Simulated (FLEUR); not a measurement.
**Energy of HfC along an even scaling of the cell**

System: HfC (Fm-3m, 2 atoms in the cell).
Method: Kohn-Sham DFT of a periodic cell, r2SCAN, all-electron, no spin polarisation (FLEUR MaX-R8.1 (later development tree)).

The 5 runs differ only in the geometry, by an even scaling of the cell at fixed fractional positions. The structure derives from an entry of the Crystallography Open Database.

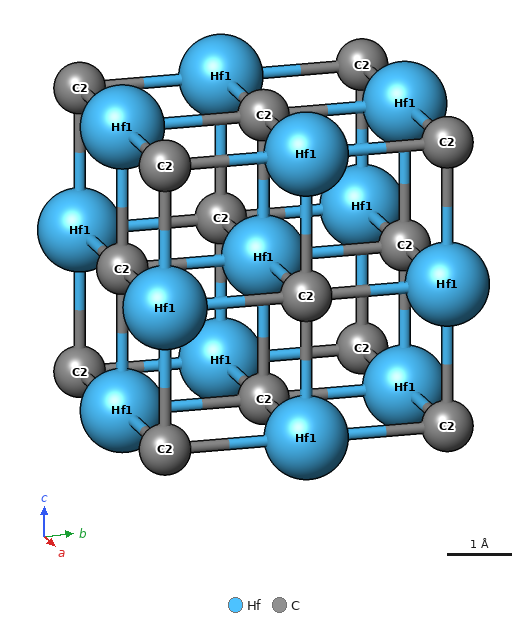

Figure 1. The structure of run 3 (ball-and-stick view of the cell 4 times as large as that of the calculation, set on its symmetry axes, seen slightly off an axis; atoms are numbered from 1 in the order of the input).

### Input of run 3
```
<?xml version="1.0" encoding="UTF-8" standalone="no"?>
<fleurInput fleurInputVersion="0.39">
   <comment>
      HfC                                                                                                 
   </comment>
   <calculationSetup>
      <cutoffs Kmax="4.77" Gmax="14.8" GmaxXC="14.8" numbands="0"/>
      <scfLoop itmax="60" minDistance="0.00001" maxIterBroyd="15" imix="Anderson" alpha="0.05" precondParam="0.0" spinf="2.0" sdNocoIR="T"/>
      <coreElectrons ctail="F" frcor="F" kcrel="0" coretail_lmax="0"/>
      <xcFunctional name="LibXC" relativisticCorrections="F">
         <LibXCName exchange="mgga_x_r2scan" correlation="mgga_c_r2scan"/>
         <AuxGGA exchange="117" correlation="130"/>
      </xcFunctional>
      <magnetism jspins="1"/>
      <soc l_soc="F" theta="0.0" phi="0.0" spav="F"/>
      <expertModes spex="0" secvar="F"/>
      <geometryOptimization l_f="F" forcealpha="1.0" forcemix="BFGS" epsdisp="0.00001" epsforce="0.00001"/>
      <ldaU l_linMix="F" mixParam="0.05" spinf="1.0"/>
   </calculationSetup>
   <cell>
      <bzIntegration valenceElectrons="30.0" mode="hist" fermiSmearingEnergy="0.00183747">
         <kPointListSelection listName="default-1"/>
         <!-- k-points included here -->
         <xi:include xmlns:xi="http://www.w3.org/2001/XInclude" href="kpts.xml"> </xi:include>
      </bzIntegration>
      <!-- symmetry operations included here -->
      <xi:include xmlns:xi="http://www.w3.org/2001/XInclude" href="sym.xml"> </xi:include>
      <bulkLattice scale="1.0000000000">
         <bravaisMatrix>
            <row-1>    0.0000000000000000     4.3936132396950001     4.3936132396950001</row-1>
            <row-2>    4.3936132396950001     0.0000000000000000     4.3936132396950001</row-2>
            <row-3>    4.3936132396950001     4.3936132396950001     0.0000000000000000</row-3>
         </bravaisMatrix>
      </bulkLattice>
   </cell>
   <atomSpecies>
      <species name="Hafnium (Hf)" element="Hf" atomicNumber="72">
         <mtSphere radius="2.44" gridPoints="829" logIncrement="0.016"/>
         <atomicCutoffs lmax="10" lnonsphr="8"/>
         <electronConfig flipSpins="F">
            <coreConfig>(1s1/2) (2s1/2) (2p1/2) (2p3/2) (3s1/2) (3p1/2) (3p3/2) (4s1/2) (3d3/2) (3d5/2) (4p1/2) (4p3/2) (4d3/2) (4d5/2)</coreConfig>
            <valenceConfig>(5s1/2) (5p1/2) (5p3/2) (6s1/2) (4f5/2) (4f7/2) (5d3/2) (5d5/2)</valenceConfig>
            <stateOccupation state="(5d3/2)" spinUp="0.400000" spinDown="0.400000"/>
            <stateOccupation state="(5d5/2)" spinUp="0.600000" spinDown="0.600000"/>
         </electronConfig>
         <energyParameters s="6" p="6" d="5" f="4"/>
         <lo type="SCLO" l="0" n="5" eDeriv="0"/>
         <lo type="SCLO" l="1" n="5" eDeriv="0"/>
         <lo type="SCLO" l="2" n="5" eDeriv="2"/>
         <lo type="SCLO" l="3" n="4" eDeriv="2"/>
      </species>
      <species name="Carbon (C)" element="C" atomicNumber="6">
         <mtSphere radius="1.51" gridPoints="517" logIncrement="0.02"/>
         <atomicCutoffs lmax="8" lnonsphr="6"/>
         <electronConfig flipSpins="F">
            <coreConfig>(1s1/2)</coreConfig>
            <valenceConfig>(2s1/2) (2p1/2) (2p3/2)</valenceConfig>
            <stateOccupation state="(2p1/2)" spinUp="0.333333" spinDown="0.333333"/>
            <stateOccupation state="(2p3/2)" spinUp="0.666667" spinDown="0.666667"/>
         </electronConfig>
         <energyParameters s="2" p="2" d="3" f="4"/>
         <lo type="SCLO" l="0" n="2" eDeriv="2"/>
         <lo type="SCLO" l="1" n="2" eDeriv="2"/>
         <lo type="SCLO" l="2" n="3" eDeriv="2"/>
      </species>
   </atomSpecies>
   <atomGroups>
      <atomGroup species="Hafnium (Hf)">
         <relPos label="                   1">1.000/2.000 1.000/2.000 1.000/2.000</relPos>
         <force calculate="T" relaxXYZ="TTT"/>
      </atomGroup>
      <atomGroup species="Carbon (C)">
         <relPos label="                   2">.0000000000 .0000000000 .0000000000</relPos>
         <force calculate="T" relaxXYZ="TTT"/>
      </atomGroup>
   </atomGroups>
   <output dos="F" band="F" slice="F">
      <checks vchk="F" cdinf="F"/>
      <bandDOS minEnergy="-.5*Htr" maxEnergy="0.5*Htr" sigma="0.015" storeEVData="T"/>
      <vacuumDOS vacdos="F" integ="F" star="F" nstars="0" locx1="0.0" locy1="0.0" locx2="0.0" locy2="0.0" nstm="0" tworkf="0.0"/>
      <unfoldingBand unfoldBand="F" supercellX="1" supercellY="1" supercellZ="1"/>
      <plotting iplot="0" polar="F">
         <plot TwoD="T" vec1="  1.0  0.0  0.0" vec2="  0.0  1.0  0.0" vec3="  0.0  0.0  1.0" zero="  0.0  0.0  0.0" file="plot"/>
      </plotting>
      <chargeDensitySlicing numkpt="0" minEigenval="0.0" maxEigenval="0.0" nnne="0" pallst="F"/>
      <specialOutput eonly="F"/>
      <moessbauerParams electricFieldGradient="T" isomerShift="T" coreHyperfine="T" valenceHyperfine="T"/>
      <magneticCircularDichroism mcd="F" energyLo="-10.0" energyUp="0.0"/>
   </output>
  <!-- We include the file relax.xml here to enable relaxations (see documentation) -->
  <xi:include xmlns:xi="http://www.w3.org/2001/XInclude" href="relax.xml"> <xi:fallback/> </xi:include>
</fleurInput>
```

Command:
```bash
inpgen -f crystal.txt -profile fastHighL; fleur_MPI
```

Lattice vectors (Å) and fractional positions of run 3:
```
   0.000000    2.325000    2.325000
   2.325000    0.000000    2.325000
   2.325000    2.325000    0.000000
Hf  0.500000  0.500000  0.500000
C   0.000000  0.000000  0.000000
```

Run 2 has the same physical settings and fractional positions; its lattice vectors (Å) are:
```
   0.000000    2.293577    2.293577
   2.293577    0.000000    2.293577
   2.293577    2.293577    0.000000
```

### Results, with one run withheld

```tsv
run	volume per atom (Å³)	free energy per atom, from the lowest run given (meV)
1	11.814	31.11
2	12.065	?
3	12.568	0.00
4	13.071	18.27
5	13.322	37.06
```

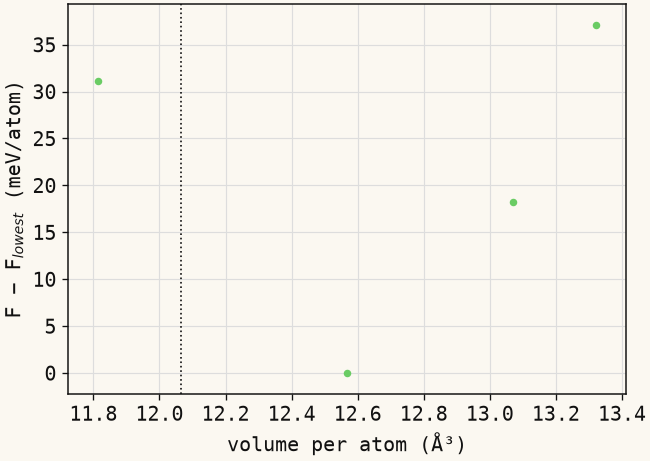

Figure 2. Free energy per atom of the runs given; the dotted line marks run 2.

Estimate the energy of run 2 from the others.

A quadratic polynomial in V^(−2/3) (the Birch–Murnaghan form), fitted to the 4 runs given, misses them by at most 0.05 meV per atom. With x = V^(−2/3) − 0.18398 Å⁻², it reads F = 1.4859 − 2125.7 x + 6.2382e+05 x² (meV per atom). At run 2 it gives 11.84 meV per atom, and the run itself gives 11.87. The fit has its minimum at 12.498 Å³ per atom, where V d²F/dV² gives 245 GPa: the bulk modulus at this level, since symmetry fixes the shape and the positions.

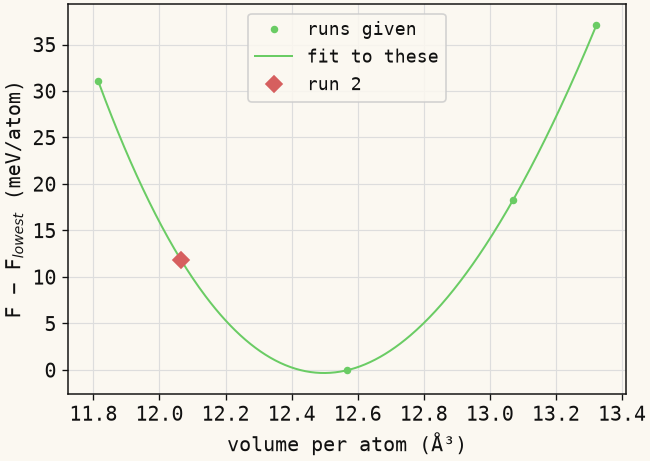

Figure 3. The fit and the withheld run.

### End of the output (run 2)
```
[...]
The functional 'Perdew, Burke & Ernzerhof' is a correlation functional, it belongs to the 'GGA' family and is defined in the reference(s):
[1] J. P. Perdew, K. Burke, and M. Ernzerhof.,  Phys. Rev. Lett. 77, 3865 (1996)
[2] J. P. Perdew, K. Burke, and M. Ernzerhof.,  Phys. Rev. Lett. 78, 1396 (1997)
 Using same functional for VXC and EXC

 Iteration:    16   Distance:       0.00004392 me/bohr^3
The functional 'Hammer, Hansen, and Norskov' is an exchange functional, it belongs to the 'GGA' family and is defined in the reference(s):
[1] B. Hammer, L. B. Hansen, and J. K. Nørskov.,  Phys. Rev. B 59, 7413 (1999)
The functional 'Perdew, Burke & Ernzerhof' is a correlation functional, it belongs to the 'GGA' family and is defined in the reference(s):
[1] J. P. Perdew, K. Burke, and M. Ernzerhof.,  Phys. Rev. Lett. 77, 3865 (1996)
[2] J. P. Perdew, K. Burke, and M. Ernzerhof.,  Phys. Rev. Lett. 78, 1396 (1997)
 Using same functional for VXC and EXC

 Iteration:    17   Distance:       0.00003812 me/bohr^3
The functional 'Hammer, Hansen, and Norskov' is an exchange functional, it belongs to the 'GGA' family and is defined in the reference(s):
[1] B. Hammer, L. B. Hansen, and J. K. Nørskov.,  Phys. Rev. B 59, 7413 (1999)
The functional 'Perdew, Burke & Ernzerhof' is a correlation functional, it belongs to the 'GGA' family and is defined in the reference(s):
[1] J. P. Perdew, K. Burke, and M. Ernzerhof.,  Phys. Rev. Lett. 77, 3865 (1996)
[2] J. P. Perdew, K. Burke, and M. Ernzerhof.,  Phys. Rev. Lett. 78, 1396 (1997)
 Using same functional for VXC and EXC

 Iteration:    18   Distance:       0.00002180 me/bohr^3
The functional 'Hammer, Hansen, and Norskov' is an exchange functional, it belongs to the 'GGA' family and is defined in the reference(s):
[1] B. Hammer, L. B. Hansen, and J. K. Nørskov.,  Phys. Rev. B 59, 7413 (1999)
The functional 'Perdew, Burke & Ernzerhof' is a correlation functional, it belongs to the 'GGA' family and is defined in the reference(s):
[1] J. P. Perdew, K. Burke, and M. Ernzerhof.,  Phys. Rev. Lett. 77, 3865 (1996)
[2] J. P. Perdew, K. Burke, and M. Ernzerhof.,  Phys. Rev. Lett. 78, 1396 (1997)
 Using same functional for VXC and EXC

 Iteration:    19   Distance:       0.00000585 me/bohr^3

 ********************************************************************
 Run finished successfully
 Stop message:
   all done
 ********************************************************************
```

Notes: Spin–orbit coupling is left out, which matters for Hf.

Time and hardware: 5 timed runs behind this (r2SCAN equation of state; inputs of 2 atoms) took 51 to 59 s of wall time each (median 55 s), on one thread of Arm Neoverse V1. The hosts were shared with other jobs, which can slow a run.
